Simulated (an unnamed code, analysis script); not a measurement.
**MnTlO2: anisotropy, cost against accuracy**

Which way do the moments of MnTlO2 point, and how firm is the answer?

Calculated with the unnamed code; RPBE with U = 4 eV on Mn d, PAW set soft_2 (files made for PBE).

## (1) The starting structure

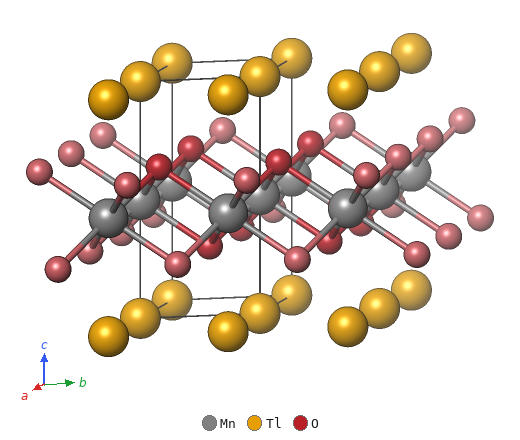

The starting structure, seen slightly off an axis (manganese grey, thallium orange, oxygen red). 2×2×1 cells are drawn. Some periodic images of atoms are drawn too.

The cell was made by swapping elements in a known structure type, so the compound is hypothetical in this form.

## (2) The collinear state

A collinear run comes first: it shows whether moments survive, and how large they are.

Contents of input.yaml:

```yaml
crystal:
  lattice:
    - [3.610625, 0.0, 0.0]
    - [-1.805312, 3.126893, 0.0]
    - [0.0, 0.0, 6.983358]
  atoms:
    - { symbol: Mn, position: [0.0, 0.0, 0.5], spin: 4.5 }
    - { symbol: Tl, position: [0.0, 0.0, 0.0] }
    - { symbol: O, position: [0.66666667, 0.33333333, 0.68330262] }
    - { symbol: O, position: [0.33333333, 0.66666667, 0.31669738] }
magnetization:
  spin_polarized: true
kpoints:
  mp_grid: { grid: [6, 6, 3] }
hamiltonian:
  xc: rpbe
  hubbard: { sites: [{ species: Mn, l: d, u_eff: 4.0 }] }
scf:
  occupations: { method: gaussian, width: 0.02 }
  max_iter: 120
  convergence: { dr2_threshold: 1.0e-08 }
```

The run is started by

```bash
$ dft run input.yaml --threads 1 --pin off --max-ram 3072MiB --backend cpu --events-out ev --progress --plain --runs-dir out
```

Numbers of over 12 decimals in the logs are rounded to 6 here.

Output:

```text
Mn: projections on atomic orbitals take those of the free atom [Ne] 3s2 3p6 3d5 4s2, of charge +0.00 (hamiltonian.pseudopotentials.projection_atoms); the dataset's partial waves leave at most 9.0e-7 of an orbital's norm unspanned inside its sphere
Tl: projections on atomic orbitals take those of the free atom [Xe 4f14] 5d10 6s2 6p1, of charge +0.00 (hamiltonian.pseudopotentials.projection_atoms); the dataset's partial waves leave at most 3.0e-5 of an orbital's norm unspanned inside its sphere
O: projections on atomic orbitals take those of the free atom [He] 2s2 2p4, of charge +0.00 (hamiltonian.pseudopotentials.projection_atoms); the dataset's partial waves leave at most 1.9e-8 of an orbital's norm unspanned inside its sphere
Engine: dft, aarch64-unknown-linux-gnu
Pseudopotentials: kind: paw
Pseudopotential: Mn, paw, valence charge 15, recommended cutoff 420 eV (normal), Mn.paw
Pseudopotential: Tl, paw, valence charge 13, recommended cutoff 420 eV (normal), Tl.paw
Pseudopotential: O, paw, valence charge 6, recommended cutoff 420 eV (normal), O.paw
Functional definition: RPBE
  parameter kappa = 0.804
  parameter beta = 0.066725
  exchange = rpbe_x(kappa = kappa, mu = beta*pi^2/3)
  correlation = pbe_c(beta = beta)
Crystal: 4 atoms, lattice volume = 78.842 Å³
Basis set: ecut = 420 eV, 1535 PW (Γ)
Bands: 27, of which v1, the nominal top of the filled ones, is band 20 counted from 1 (19 counted from 0)
Symmetry: 12 space group operations
Space group: P-3m1 (ITA 164), of the structure as read, at distance tolerance 4.3e-5 Å
Magnetic group: BNS 164.85 (UNI 1315), of the structure as read, at distance tolerance 4.3e-5 Å
k-points: 17 of 108
Non-local potential: Mn, projectors of the file, l = 0: 3, l = 1: 2, l = 2: 3, l = 3: 1
Non-local potential: Tl, projectors of the file, l = 0: 2, l = 1: 2, l = 2: 2, l = 3: 1
Non-local potential: O, projectors of the file, l = 0: 2, l = 1: 2, l = 2: 1
PAW form: soft (Blöchl's): semilocal exchange-correlation on the pseudo side does not see the compensation charge
PAW frozen core: Mn, regenerated for the run's functional, and the local potential with it (the file was generated under x = pbe(κ = 0.804, μ = 0.219515), c = pbe(β = 0.066725))
PAW frozen core: Tl, regenerated for the run's functional, and the local potential with it (the file was generated under x = pbe(κ = 0.804, μ = 0.219515), c = pbe(β = 0.066725))
PAW frozen core: O, regenerated for the run's functional, and the local potential with it (the file was generated under x = pbe(κ = 0.804, μ = 0.219515), c = pbe(β = 0.066725))
PAW one-centre angular grid: Mn, 590 points (default); XC on 64 Gauss nodes
PAW one-centre angular grid: Tl, 590 points (default); XC on 64 Gauss nodes
PAW one-centre angular grid: O, 110 points (default); XC on 64 Gauss nodes
Initial density: superposition of atomic densities (chi_scale 0.1, normalization cell, long waves kept (reshape's long-wave potential 0.61 eV rms))
Starting moments: Σ|m| = 4.5 μB on 1 of 4 sites
Initial wavefunctions: pseudopotential atomic-orbital guess
Functional: x = rpbe, c = pbe(β = 0.066725)
SCF iter   1: F=—  HF=-16499.723380 eV  |F-HF|=—  |Δ(HF+E_count)|=         —  Δρ=8.56e-2 (↑8.56e-2 ↓6.86e-2)  dr2=1.89e1  dr2_m=1.17e-1  M=4.139 μB ∫|m|=4.720 μB  β_m=1.00  ethr=3.10e-3  ⟨swp⟩=5.3  Hψ=3528  notcnv=0
preconditioner: auto → Resta (q_TF=auto, 2.437 Å⁻¹)  ε∞=5.6  [insulator: Δε(μ)=0.023 eV  Ē_g=10.983 eV  σ=0.020 eV  W_gap=0.58  n_scr=22 (ndim 8)  ℏωp=23.7 eV  f_vac=0.007  D(μ)=2.85/eV (n_scr^D=22)  ε∞_Penn≈5.6]
spin=Collinear: Resta preconditioning applied to the charge; magnetization (m = ρ↑ − ρ↓) channel mixes plain (no charge-response kernel on spin).
SCF iter   2: F=—  HF=-16497.536954 eV  |F-HF|=—  |Δ(HF+E_count)|=    2.19e0  Δρ=2.62e-2 (↑2.06e-2 ↓2.62e-2)  dr2=8.14e-1  dr2_m=2.75e-1  M=4.000 μB ∫|m|=5.427 μB  β_m=1.00  ethr=3.10e-3  ⟨swp⟩=3.0  Hψ=2246  notcnv=0  defer=41
SCF iter   3: F=—  HF=-16497.499890 eV  |F-HF|=—  |Δ(HF+E_count)|=   3.71e-2  Δρ=9.82e-3 (↑9.60e-3 ↓9.82e-3)  dr2=4.12e-1  dr2_m=1.22e-2  M=4.000 μB ∫|m|=5.613 μB  β_m=1.00  ethr=2.04e-3  ⟨swp⟩=2.0  Hψ=1381  notcnv=0  defer=45
SCF iter   4: F=—  HF=-16497.553791 eV  |F-HF|=—  |Δ(HF+E_count)|=   5.39e-2  Δρ=4.97e-3 (↑4.97e-3 ↓3.43e-3)  dr2=3.53e-2  dr2_m=1.60e-3  M=4.000 μB ∫|m|=5.685 μB  β_m=0.30  ethr=1.03e-3  ⟨swp⟩=2.1  Hψ=1657  notcnv=0  defer=47
Mixer restart at iter 4: flushing history
spin-set hold released at iteration 4 (site moments contracting): the magnetisation degrees of freedom join the quasi-Newton model from the next iteration; the mixer history was flushed
SCF iter   5: F=—  HF=-16497.607957 eV  |F-HF|=—  |Δ(HF+E_count)|=   5.42e-2  Δρ=2.84e-3 (↑2.84e-3 ↓2.48e-3)  dr2=1.46e-2  dr2_m=1.53e-3  M=4.000 μB ∫|m|=5.703 μB  β_m=0.59  ethr=8.83e-5  ⟨swp⟩=2.4  Hψ=1358  notcnv=0  defer=48
SCF iter   6: F=—  HF=-16497.673452 eV  |F-HF|=—  |Δ(HF+E_count)|=   6.55e-2  Δρ=4.00e-3 (↑4.00e-3 ↓1.27e-3)  dr2=1.69e-2  dr2_m=1.74e-3  M=4.000 μB ∫|m|=5.772 μB  β_m=0.53  ethr=3.65e-5  ⟨swp⟩=2.1  Hψ=1648  notcnv=0  defer=48
SCF iter   7: F=—  HF=-16497.674164 eV  |F-HF|=—  |Δ(HF+E_count)|=   7.12e-4  Δρ=9.76e-4 (↑9.71e-4 ↓9.76e-4)  dr2=8.97e-4  dr2_m=5.65e-4  M=4.000 μB ∫|m|=5.785 μB  β_m=0.77  ethr=3.65e-5  ⟨swp⟩=2.3  Hψ=1479  notcnv=0  defer=46
SCF iter   8: F=—  HF=-16497.675771 eV  |F-HF|=—  |Δ(HF+E_count)|=   1.61e-3  Δρ=2.39e-4 (↑2.39e-4 ↓1.49e-4)  dr2=5.48e-5  dr2_m=1.76e-5  M=4.000 μB ∫|m|=5.804 μB  β_m=0.86  ethr=2.24e-6  ⟨swp⟩=2.0  Hψ=1633  notcnv=0  defer=46
SCF iter   9: F=—  HF=-16497.675921 eV  |F-HF|=—  |Δ(HF+E_count)|=   1.50e-4  Δρ=1.13e-4 (↑1.13e-4 ↓7.33e-5)  dr2=2.03e-5  dr2_m=1.67e-6  M=4.000 μB ∫|m|=5.808 μB  β_m=0.80  ethr=1.37e-7  ⟨swp⟩=2.0  Hψ=1629  notcnv=0  defer=46
SCF iter  10: F=—  HF=-16497.675935 eV  |F-HF|=—  |Δ(HF+E_count)|=   1.42e-5  Δρ=5.28e-5 (↑5.28e-5 ↓3.26e-5)  dr2=2.86e-6  dr2_m=6.50e-7  M=4.000 μB ∫|m|=5.808 μB  β_m=0.90  ethr=5.09e-8  ⟨swp⟩=2.0  Hψ=1517  notcnv=0  defer=46
SCF iter  11: F=—  HF=-16497.675944 eV  |F-HF|=—  |Δ(HF+E_count)|=   8.53e-6  Δρ=1.01e-5 (↑9.24e-6 ↓1.01e-5)  dr2=1.89e-7  dr2_m=3.71e-8  M=4.000 μB ∫|m|=5.808 μB  β_m=0.95  ethr=7.14e-9  ⟨swp⟩=2.0  Hψ=1412  notcnv=0  defer=46
SCF iter  12: F=—  HF=-16497.675944 eV  |F-HF|=—  |Δ(HF+E_count)|=   7.99e-7  Δρ=3.85e-6 (↑3.85e-6 ↓2.63e-6)  dr2=2.23e-8  dr2_m=2.88e-9  M=4.000 μB ∫|m|=5.808 μB  β_m=0.97  ethr=4.71e-10  ⟨swp⟩=2.0  Hψ=1497  notcnv=0  defer=46
SCF iter  13: F=-16497.675945 eV  HF=-16497.675945 eV  |F-HF|=4.55e-10  |Δ(HF+E_count)|=   4.04e-8  Δρ=1.55e-6 (↑1.55e-6 ↓4.05e-7)  dr2=1.86e-9  dr2_m=3.93e-10  M=4.000 μB ∫|m|=5.808 μB  ethr=2.50e-11  ⟨swp⟩=3.0  Hψ=1949  notcnv=0
SCF 1 converged in 13 iterations: F = -16497.675945 eV  dr2 = 1.86e-9
  greatest PAW one-centre occupation: 1.003 electrons in one spin orbital (limit 2), on the Mn atom at site 0 (counted from 0), in its partial waves of l = 1
SCF converged after 13 iterations
Magnetization: 4.0000 μB (22.0000 up, 18.0000 down)
Absolute magnetization: 5.8015 μB (∫|ρ↑−ρ↓|, with the PAW one-centre terms)
Spin contamination: 0.7445 ħ² per cell (⟨S²⟩ above its minimum at these occupations)
Per-site moments (μB) at R_I (Å): [(4.417659, 1.009076), (-0.00375699, 1.253672), (-0.434003, 1.009076), (-0.434003, 1.009076)]
Free energy (F): -16497.675945 eV
Harris-Foulkes:  -16497.675945 eV  (|F-HF|=4.55e-10)
Internal energy: -16497.674758 eV  (E = F + TS)
E sigma→0 (E₀):  -16497.675351 eV
Entropy (-TS):   -0.001187 eV (-0.297 meV/atom)
Fermi energy:    5.855315 eV
--- Per-component energies (eV) ---
  E_band       = -428.358992
  E_kinetic    = 963.703989
  E_local      = -4322.389422  (includes V_loc(G=0)·N_el)
  E_nonlocal   = 663.512011
  E_hartree    = 1693.297472
  E_xc         = -485.578534
  E_vxc        = -464.497707  (∫ρ·V_xc dr)
  E_hubbard    = 0.556507  (on-site DFT+U / exact-exchange correction)
  E_vhub       = -9.064377  (the Hubbard potential's part of the band-sum identity)
  E_paw        = -11805.701945  (= ΣΔE_a)
  E_vpaw       = -646.224600  (= ΣTr[D̂ρ^β])
  E_aug_tail   = 0.004566  (compensation charges beyond the density's cutoff)
  E_ewald      = -3205.086929
  E_core_change = 0.007528  (= ΣΔE_core)
  E_smearing   = -0.001187  (= −TS)
  E_closure    = -0.000000  (closes the sum)
  Σ components = -16497.675945   (vs F -16497.675945, Δ=0.00e0)
Occupation matrices written to <dir>
```

It took 11 s on 1 thread of Arm Neoverse N1, shared host; peak memory 0.38 GiB.

Spin moment in the atom's sphere by atom:

| atom | spin moment in the atom's sphere (μB) |
| --- | --- |
| Mn1 | 4.42 |
| Tl2 | 0.00 |
| O3 | -0.43 |
| O4 | -0.43 |

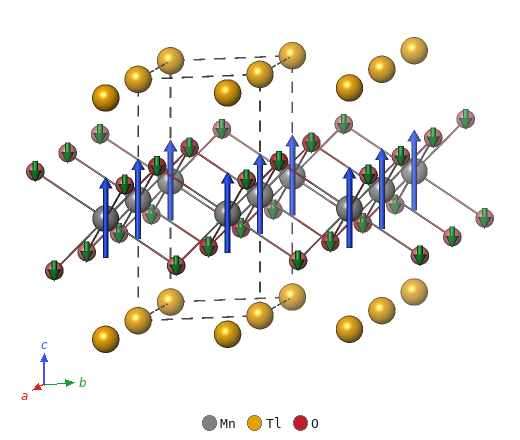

Spin moment in the atom's sphere as arrows, the longest 4.42 μB. Up and down stand for the sign. Arrows give size and sign along the axis of quantisation, drawn up and down the page. Each arrow also spans its atom, so small moments look longer than they are. The two directions have two colours. 2×2×1 cells are drawn. Some periodic images of atoms are drawn too.

Tables count atoms from 1; parts of the log count from 0.

The run ends ferromagnetic on the main sites, with smaller opposed moments on others, with a net moment of 4 μB a cell. With one Mn atom carrying the moment, parallel order of its images is forced by the cell, not found.

## (3) The same state on a denser mesh

Levels at the Fermi energy are partly filled, so moments and energy differences can hang on the k-mesh, and the state is solved again on a denser one.

input.yaml, the sections that differ from step 2:

```yaml
crystal:
  lattice:
    - [3.610625, 0.0, 0.0]
    - [-1.805312, 3.126893, 0.0]
    - [0.0, 0.0, 6.983358]
  atoms:
    - { symbol: Mn, position: [0.0, 0.0, 0.5], spin: 4.42 }
    - { symbol: Tl, position: [0.0, 0.0, 0.0] }
    - { symbol: O, position: [0.66666667, 0.33333333, 0.68330262] }
    - { symbol: O, position: [0.33333333, 0.66666667, 0.31669738] }
kpoints:
  mp_grid: { grid: [12, 12, 6] }
basis:
  ecutwfc: 420.0
checkpoint:
  read: start
  write: ck
  compress: false
  write_wavefunctions: false
  write_every: 100000
# magnetization, hamiltonian, scf: as in step 2
```

Output:

```text
[...]
Absolute magnetization: 5.7984 μB (∫|ρ↑−ρ↓|, with the PAW one-centre terms)
[...]
Per-site moments (μB) at R_I (Å): [(4.418439, 1.009076), (-0.00704091, 1.253672), (-0.432031, 1.009076), (-0.432031, 1.009076)]
Free energy (F): -16497.670839 eV
[...]
Internal energy: -16497.670281 eV  (E = F + TS)
E sigma→0 (E₀):  -16497.670560 eV
Entropy (-TS):   -0.000558 eV (-0.140 meV/atom)
Fermi energy:    5.866225 eV
[...]
Occupation matrices written to <dir>
[key lines of the parts left out:]
SCF converged after 8 iterations
Magnetization: 4.0000 μB (22.0000 up, 18.0000 down)
```

It took 36 s on 1 thread; peak memory 0.63 GiB.

Spin moment in the atom's sphere by atom:

| atom | spin moment in the atom's sphere (μB) |
| --- | --- |
| Mn1 | 4.42 |
| Tl2 | -0.01 |
| O3 | -0.43 |
| O4 | -0.43 |

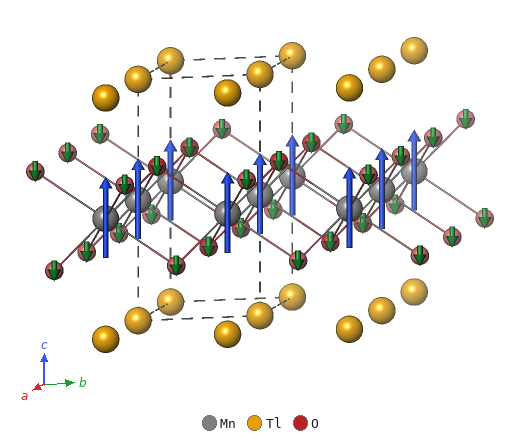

Spin moment in the atom's sphere as arrows, the longest 4.42 μB. Up and down stand for the sign. Arrows give size and sign along the axis of quantisation, drawn up and down the page. Each arrow also spans its atom, so small moments look longer than they are. The two directions have two colours. 2×2×1 cells are drawn. Some periodic images of atoms are drawn too.

The run ends ferromagnetic on the main sites, with smaller opposed moments on others, with a net moment of 4 μB a cell, against 4 μB on the first mesh.

The folder named start holds the saved collinear state.

## (4) Moments along [001], mesh 8×8×4

Spin–orbit coupling ties the moments to the lattice. One self-consistent run is made for each direction, alike in all else, and the energies are subtracted.

input.yaml, the sections that differ from step 3:

```yaml
crystal:
  lattice:
    - [3.610625, 0.0, 0.0]
    - [-1.805312, 3.126893, 0.0]
    - [0.0, 0.0, 6.983358]
  atoms:
    - { symbol: Mn, position: [0.0, 0.0, 0.5], spin: 4.42, spin_axis: [0.0, 0.0, 1.0] }
    - { symbol: Tl, position: [0.0, 0.0, 0.0] }
    - { symbol: O, position: [0.66666667, 0.33333333, 0.68330262] }
    - { symbol: O, position: [0.33333333, 0.66666667, 0.31669738] }
kpoints:
  mp_grid: { grid: [8, 8, 4] }
hamiltonian:
  xc: rpbe
  hubbard: { sites: [{ species: Mn, l: d, u_eff: 4.0 }] }
  noncollinear_xc: locally_collinear
magnetization:
  noncollinear: true
  spin_orbit: true
output:
  hubbard: { sites: [{ species: Mn, l: d }] }
  write_density: true
  write_potential: true
  elf: true
  volumetric_format: npy
# scf, basis, checkpoint: as in step 3
```

Output:

```text
Warning: checkpoint.read: spin treatment differs: saved collinear, current noncollinear; the saved charge density seeds this run and the saved magnetisation is carried along the axis that this deck's starting moments share; the saved density holds an absolute magnetisation of 5.8e0 μB; saved orbitals are not carried; the saved PAW projector densities are carried along that axis; the saved DFT+U occupations are carried along that axis
[...]
Crystal: 4 atoms, lattice volume = 78.842 Å³
Basis set: ecut = 420 eV, 1535 PW (Γ)
Bands: 48, of which v1, the nominal top of the filled ones, is band 40 counted from 1 (39 counted from 0)
Symmetry: 6 space group operations + 6 with time reversal
[...]
k-points: 35 of 256 (time reversal used)
Projection manifold: j_resolved (fully-relativistic pseudo-atomic orbitals)
[...]
SCF iter   1: F=—  HF=-16533.444806 eV  |F-HF|=—  |Δ(HF+E_count)|=         —  Δρ=3.72e-3  dr2=8.09e-3  dr2_m=6.69e-5  ethr=1.87e-5  |M|=4.00e0 ∫|m|=5.82e0 μB  |m|>n=0.0e0 m-floor=0.0e0 τ_xc=1.3e-32  β_m=0.30  ⟨swp⟩=2.5  Hψ=9763  notcnv=0
[...]
spin=Noncollinear: Resta preconditioning applied to the charge; magnetization (m_x, m_y, m_z) channels mix plain (no charge-response kernel on spin).
SCF iter   2: F=—  HF=-16533.443501 eV  |F-HF|=—  |Δ(HF+E_count)|=   1.30e-3  Δρ=2.40e-3  dr2=3.07e-3  dr2_m=3.43e-5  ethr=1.87e-5  |M|=4.00e0 ∫|m|=5.82e0 μB  |m|>n=0.0e0 m-floor=0.0e0 τ_xc=2.6e-20  β_m=0.54  ⟨swp⟩=2.1  Hψ=1947  notcnv=0
[...]
SCF iter   9: F=-16533.443011 eV  HF=-16533.443011 eV  |F-HF|=3.52e-8  |Δ(HF+E_count)|=   2.88e-8  Δρ=2.12e-6  dr2=3.43e-10  dr2_m=1.18e-9  ethr=8.78e-12  |M|=4.00e0 ∫|m|=5.82e0 μB  |m|>n=0.0e0 m-floor=0.0e0 τ_xc=2.0e-19  ⟨swp⟩=1.0  Hψ=4988  notcnv=0
SCF 1 converged in 9 iterations: F = -16533.443011 eV  dr2 = 3.43e-10
[...]
SCF converged after 9 iterations
Stability not checked: this state was not tested for a lower state beside it, because this non-collinear magnet's GGA is evaluated by the locally collinear projection, under which the energy is not smooth in the magnetisation (locally_collinear_gga; see scf.lower_state_search)
an eigenvalue changed by more than its tolerance at an iteration that met the thresholds in force, so the SCF went on 1 time: the last check found none over its tolerance
Magnetization: |M| = 3.9950 μB,  M = (+0.0000, -0.0000, +3.9950) μB
Absolute magnetization: 5.8090 μB (∫|m|, with the PAW one-centre terms)
  site 0: m = (+0.0000, -0.0000, +4.4171) μB, |m| = 4.4171 μB  (R = 1.01 Å)
  site 1: m = (-0.0000, +0.0000, -0.0054) μB, |m| = 0.0054 μB  (R = 1.25 Å)
  site 2: m = (-0.0000, +0.0000, -0.4364) μB, |m| = 0.4364 μB  (R = 1.01 Å)
  site 3: m = (-0.0000, +0.0000, -0.4364) μB, |m| = 0.4364 μB  (R = 1.01 Å)
Free energy (F): -16533.443011 eV
[...]
Internal energy: -16533.442813 eV  (E = F + TS)
E sigma→0 (E₀):  -16533.442912 eV
Entropy (-TS):   -0.000198 eV (-0.050 meV/atom)
Fermi energy:    5.850583 eV
[...]
--- Hubbard shell moments (per corrected site; Tr N, ν in electrons; μ in μ_B) ---
  shell 0: Tr N=5.0888  μ_S=(-0.0000, +0.0000, +4.7071)  μ_L=(+0.0000, -0.0000, -0.0006)  μ=(+0.0000, -0.0000, +4.7064)  ν=0.0305 along (-0.000, -0.000, +1.000)
--- Band table (eV; the first three rows and the last of 35) ---
  k-point 0: bands = [... 36 lower, 4.6912, 5.3170, 5.3467, 6.0205, 6.0276, 8.9822, 9.0955, 9.7329, ... 4 higher]
  k-point 1: bands = [... 36 lower, 5.2865, 5.3379, 5.3642, 6.0037, 6.0139, 8.0002, 8.2634, 10.0780, ... 4 higher]
  k-point 2: bands = [... 36 lower, 5.3653, 5.3823, 5.9857, 5.9866, 5.9996, 7.1796, 7.6576, 10.0723, ... 4 higher]
  k-point 34: bands = [... 36 lower, 4.2881, 4.9021, 5.2622, 5.5939, 5.7594, 7.7509, 7.8105, 9.3915, ... 4 higher]
Occupation matrices written to <dir>
--- Occupation matrices: 1 shell (run DFT+U table (all-electron-ortho-atomic); ε = 2.57e-3) ---
  Mn0 d_3D: site group D3d (-3m)
  Mn0 d_3D spinor Tr n = 5.0888  λ = 0.017 0.017 0.017 0.070 0.070 0.952 0.954 0.996 0.998 0.998  [3× z2 0.33 (T2g 1.00) E1/2g(0.67) | 2× xz 0.29 (Eg 0.99) E1/2g(0.50) | 2× xz 0.30 (Eg 1.00) E1/2g(0.50) | 3× z2 0.33 (T2g 1.00) E1/2g(0.67)]
  Tr n, λ and their labels are of the run-group-symmetrised matrices; stabiliser: 12 of 24 elements of G0×{1,Θ} (closed), max defect 2.6e-15 at τ = 5.5e-4
```

The job ended after 1.8 min (1 thread; peak memory 0.8 GiB).

It ends ferromagnetic, with 4.42 μB on the largest site.

Orbital moment of the d or f shell by atom:

| atom | x (μB) | y (μB) | z (μB) | size |
| --- | --- | --- | --- | --- |
| Mn1 | 0.0000 | 0.0000 | -0.0006 | 0.0006 |

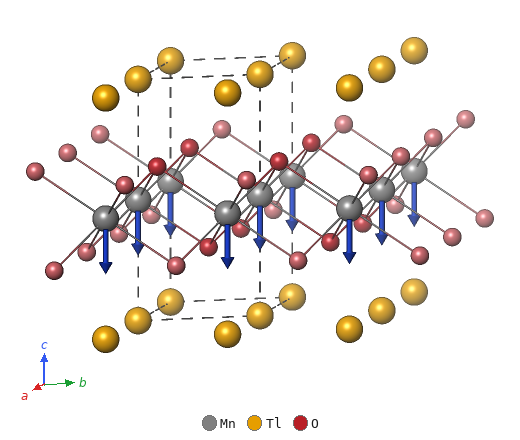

Orbital moment of the d or f shell as arrows, the longest 6.2e-4 μB. 2×2×1 cells are drawn. Some periodic images of atoms are drawn too.

## (5) Moments along [100], mesh 8×8×4

Changes to input.yaml since step 4:

```diff
@@ -6,3 +6,3 @@
   atoms:
-    - { symbol: Mn, position: [0.0, 0.0, 0.5], spin: 4.42, spin_axis: [0.0, 0.0, 1.0] }
+    - { symbol: Mn, position: [0.0, 0.0, 0.5], spin: 4.42, spin_axis: [1.0, 0.0, 0.0] }
     - { symbol: Tl, position: [0.0, 0.0, 0.0] }
@@ -27,6 +27,2 @@
   hubbard: { sites: [{ species: Mn, l: d }] }
-  write_density: true
-  write_potential: true
-  elf: true
-  volumetric_format: npy
 checkpoint:
```

Output:

```text
[...]
Crystal: 4 atoms, lattice volume = 78.842 Å³
Basis set: ecut = 420 eV, 1535 PW (Γ)
Bands: 48, of which v1, the nominal top of the filled ones, is band 40 counted from 1 (39 counted from 0)
Symmetry: 4 space group operations
[...]
k-points: 78 of 256
Projection manifold: j_resolved (fully-relativistic pseudo-atomic orbitals)
[...]
k-point 1: bands = [... 36 lower, 5.2810, 5.3513, 5.3557, 6.0088, 6.0089, 8.0003, 8.2634, 10.0676, ... 4 higher]
  k-point 2: bands = [... 36 lower, 5.3702, 5.3735, 5.9867, 5.9926, 5.9927, 7.1799, 7.6574, 10.0632, ... 4 higher]
  k-point 77: bands = [... 36 lower, 4.4700, 4.7976, 4.8627, 5.6126, 5.9786, 8.1657, 8.2199, 9.6875, ... 4 higher]
Occupation matrices written to <dir>
[...]
Mn0 d_3D: site group D3d (-3m)
[...]
[key lines of the parts left out:]
SCF converged after 9 iterations
Magnetization: |M| = 3.9948 μB,  M = (+3.9948, -0.0000, -0.0000) μB
Free energy (F): -16533.442865 eV
Fermi energy:    5.849109 eV
```

Elapsed: 3.5 min, on 1 thread; peak memory 1.1 GiB.

It ends ferromagnetic, with 4.42 μB on the largest site.

(Continued in part 2 of 2.)

[Logs and program files are shortened in this print: banners, set-up blocks, solver, clock and traceback lines can be left out without a mark of their own.]

[Logs are printed without paths, hosts, clocks, repeated set-up lines and the standing remarks that a program may print on its own settings, such as how far it seeks lower states.]

[Hosts, paths, dates, database ids (printed as entryN), source tags and the programs' standing remarks are cut or masked in the printed files.]
